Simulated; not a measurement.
# CH4BNSe: reading failed and doubtful runs

Aim: try 3 inputs for CH4BNSe as typed, read how each ends, and find what has to change.

Program: an electronic-structure code, Gaussian basis. Level of theory: the settings change from run to run. These are calculated values, not measurements.

## Step 1: The molecule

An earlier PBE0-D4 in a triple-zeta def2 set relaxation fixed the geometry.

SMILES `C=NB[SeH]`, 8 atoms, charge 0, spin multiplicity 1.

Atoms are counted from 1 here; the program's logs count them from 0.

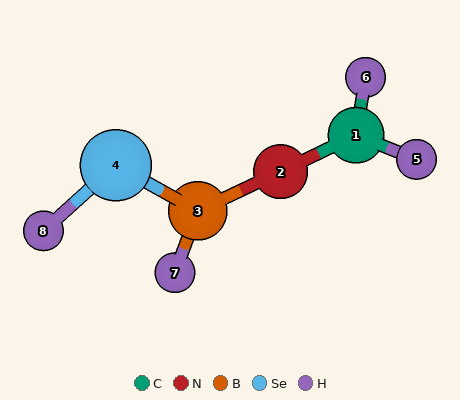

The structure; carbon teal, nitrogen red, boron orange, selenium blue, hydrogen purple; atoms are numbered from 1 in the order of the file.

## Step 2: Try 1

Contents of in.yaml:

```yaml
crystal:
  periodic: [false, false, false]
  atoms:
    - {symbol: C, position_ang: [-0.889256, 3.837623, -0.269595]}
    - {symbol: N, position_ang: [-0.212354, 1.200671, -0.432507]}
    - {symbol: B, position_ang: [0.512949, -1.685665, -0.595002]}
    - {symbol: Se, position_ang: [0.631140, -4.058391, 3.006898]}
    - {symbol: H, position_ang: [0.774740, 5.549717, 0.057219]}
    - {symbol: H, position_ang: [-3.179240, 4.566405, -0.448523]}
    - {symbol: H, position_ang: [1.076856, -2.774411, -2.913550]}
    - {symbol: H, position_ang: [1.487786, -6.761790, 1.472080]}
basis:
  gaussian: {orbitals: "6-31G*", fitting: {mean_field: def2-universal-jkfit}, final_grid: {core_spheres: 5, valence_spheres: 4, degree: 11}}
magnetization: {spin_polarized: true, initial_magnetization: 0}
hamiltonian: {xc: {name: PBEsol}, dispersion: d3bjatm, pseudopotentials: {relativity: scalar}}
```

Started as:

```
$ dft run in.yaml --threads 2 --pin off --events-out ev --progress --plain --max-ram 4352MiB
```

Output:

```text
Functional definition: PBEsol
  name "PBEsol"
  cite "Perdew et al., Phys. Rev. Lett. 100, 136406 (2008) doi:10.1103/PhysRevLett.100.136406"
  cite "Perdew, Burke & Ernzerhof, Phys. Rev. Lett. 77, 3865 (1996) doi:10.1103/PhysRevLett.77.3865"
  parent pbesol
  exchange = pbesol_x
  correlation = pbesol_c
565 factors; integrals over basis functions are off by at most 2.0e-1 eV
mean field evaluation 1: about -69050.6325 eV, gradient 8.4e1 eV
mean field evaluation 2: about -68554.1232 eV, gradient 1.4e2 eV
mean field evaluation 4: about -68772.1836 eV, gradient 1.6e2 eV
mean field evaluation 8: about -69111.2985 eV, gradient 3.6e0 eV
mean field evaluation 16: about -69112.2091 eV, gradient 1.4e0 eV
mean field evaluation 32: about -69115.9614 eV, gradient 3.3e-3 eV
mean field evaluation 64: about -69115.9605 eV, gradient 1.5e-2 eV
mean field evaluation 96: about -69113.0770 eV, gradient 7.9e0 eV
mean field evaluation 128: about -69104.8932 eV, gradient 2.5e1 eV
mean field evaluation 160: about -69115.2836 eV, gradient 5.5e0 eV
mean field evaluation 192: about -69114.4672 eV, gradient 2.8e0 eV
mean field evaluation 224: about -69115.9450 eV, gradient 3.0e-1 eV
mean field -69115.96137131 eV, -2539.9647319144 hartree, gradient 2.3e-6 eV, S^2 4.565193; 12 other end points of the search recorded, 0 dependent functions left out
reference -69115.96141340 eV, -2539.9647334611 hartree; 28, 28 occupied and 60, 60 virtual orbitals, 565 factors
Total energy: -69116.01015483 eV, -2539.9665246756 hartree
Relativity: scalar
```

Run time: 16 s. Hardware: 2 threads of Arm Neoverse V1, shared host.

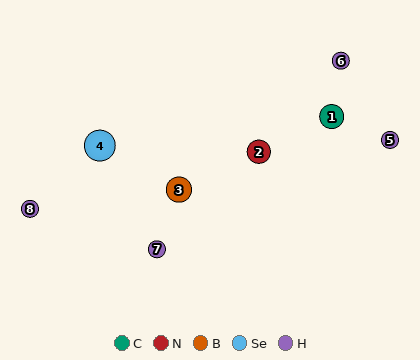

The geometry of this input.

What is wrong: It ended without an error, which proves nothing about the input. The geometry is stretched to more than twice its size. The shortest distance is 2.41 Å (C1–H5), against 1.10 Å in the relaxed molecule. Its energy is no property of the relaxed molecule. Fix: use the relaxed coordinates.

## Step 3: Try 2

Contents of in.yaml:

```yaml
crystal:
  periodic: [false, false, false]
  atoms:
    - {symbol: C, position_ang: [-0.404207, 1.744374, -0.122543]}
    - {symbol: N, position_ang: [-0.096525, 0.545759, -0.196594]}
    - {symbol: B, position_ang: [0.233159, -0.766211, -0.270455]}
    - {symbol: Se, position_ang: [0.286882, -1.844723, 1.366772]}
    - {symbol: H, position_ang: [0.352155, 2.522598, 0.026008]}
    - {symbol: H, position_ang: [-1.445109, 2.075638, -0.203874]}
    - {symbol: H, position_ang: [0.489480, -1.261096, -1.324341]}
    - {symbol: H, position_ang: [0.676266, -3.073541, 0.669127]}
basis:
  gaussian: {orbitals: cc-pVTZ-DK, fitting: {mean_field: cc-pVTZ-jkfit}}
total_charge: -1
magnetization: {spin_polarized: true, initial_magnetization: 1}
hamiltonian: {xc: {name: HF}}
correlation: {method: mp2, frozen_orbitals: {C: 9}}
scf: {lower_state_search: full}
output: {forces: true}
```

The command is unchanged.

Output:

```text
Functional definition: HF
  name "HF"
  cite "Fock, Z. Phys. 61, 126 (1930) doi:10.1007/BF01340294"
  parent pbe
  exchange = exact_x
  correlation = 0
Error: "frozen_orbitals" has no count for N
```

Run time: 0.05 s. Hardware: 2 threads of Arm Neoverse V1, shared host.

What is wrong: Refused before any calculation. Frozen orbitals are typed for one element alone, and the program wants a count for each. It also asks for charge -1 and multiplicity 2, another species or state than the molecule above. Fix: leave frozen_orbitals out, or give every element a count that its core really has, and set charge and spin to those of the species named.

## Step 4: Try 3

Contents of in.yaml:

```yaml
crystal:
  periodic: [false, false, false]
  atoms:
    - {symbol: C, position_ang: [-0.404207, 1.744374, -0.122543]}
    - {symbol: N, position_ang: [-0.096525, 0.545759, -0.196594]}
    - {symbol: B, position_ang: [0.233159, -0.766211, -0.270455]}
    - {symbol: Se, position_ang: [0.286882, -1.844723, 1.366772]}
    - {symbol: H, position_ang: [0.352155, 2.522598, 0.026008]}
    - {symbol: H, position_ang: [-1.445109, 2.075638, -0.203874]}
    - {symbol: H, position_ang: [0.489480, -1.261096, -1.324341]}
    - {symbol: H, position_ang: [0.676266, -3.073541, 0.669127]}
basis:
  gaussian: {orbitals: x2c-TZVPPall}
magnetization: {spin_polarized: true, initial_magnetization: 6}
hamiltonian: {xc: {name: B3LYP}, dispersion: d4}
output: {forces: true}
```

Same command.

Output (excerpt; [...] marks lines left out):

```text
Functional definition: B3LYP
  name "B3LYP"
  cite "Stephens, Devlin, Chabalowski & Frisch, J. Phys. Chem. 98, 11623 (1994) doi:10.1021/j100096a001"
  cite "Becke, Phys. Rev. A 38, 3098 (1988) doi:10.1103/PhysRevA.38.3098"
  cite "Lee, Yang & Parr, Phys. Rev. B 37, 785 (1988) doi:10.1103/PhysRevB.37.785"
  cite "Vosko, Wilk & Nusair, Can. J. Phys. 58, 1200 (1980) doi:10.1139/p80-159"
[...]
1152 factors; their error is unknown
[...]
mean field -69378.95135229 eV, -2549.6294354545 hartree, gradient 1.8e-5 eV, S^2 12.010939; 0 other end points of the search recorded, 0 dependent functions left out
[...]
reference -69378.95162630 eV, -2549.6294455239 hartree; 31, 25 occupied and 166, 172 virtual orbitals, 1152 factors
Total energy: -69379.19754535 eV, -2549.6384828826 hartree
Relativity: scalar
Atom 0 at    -0.404207     1.744374    -0.122543 Å, force    -1.664264     6.447001     0.472890 eV/Å
Atom 1 at    -0.096525     0.545759    -0.196594 Å, force     0.709948    -2.484104    -0.485376 eV/Å
Atom 2 at     0.233159    -0.766211    -0.270455 Å, force     0.536829    -1.355866    -1.656759 eV/Å
Atom 3 at     0.286882    -1.844723     1.366772 Å, force    -1.240737     2.563902     4.800266 eV/Å
Atom 4 at     0.352155     2.522598     0.026008 Å, force    -0.040257     0.130443     0.026934 eV/Å
Atom 5 at    -1.445109     2.075638    -0.203874 Å, force    -0.036952     0.133030     0.026549 eV/Å
Atom 6 at     0.489480    -1.261096    -1.324341 Å, force     0.329146    -1.147767    -0.379442 eV/Å
Atom 7 at     0.676266    -3.073541     0.669127 Å, force     1.406287    -4.286639    -2.805061 eV/Å
Dipole moment:    -0.138546     0.510576     0.110574 e Å
```

Run time: 11 s. Hardware: 2 threads of Arm Neoverse V1, shared host; peak memory 0.56 GiB.

Diagnosis: The run converged, but a converged run isn't a right one. The spin is set far too high for this molecule. It asks for 6 unpaired electrons; the ground state has 0. Its energy belongs to an excited spin state, not the ground state. Fix: set initial_magnetization back to that of the ground state.

## Step 5: How the tries ended

```
try               level      ended                                                                                    cause    time
  1       PBEsol/6-31G*  converged                                    the geometry is stretched to more than twice its size    16 s
  2      MP2/cc-pVTZ-DK    refused  frozen orbitals are typed for one element alone, and the program wants a count for each  0.05 s
  3  B3LYP/x2c-TZVPPall  converged                                           the spin is set far too high for this molecule    11 s
```

**Reading.** 2 converged, 1 refused. A refusal costs next to no computing time. The dangerous case is the input that converges on a wrong geometry, charge, spin, basis or grid: often only a look at the input shows it.
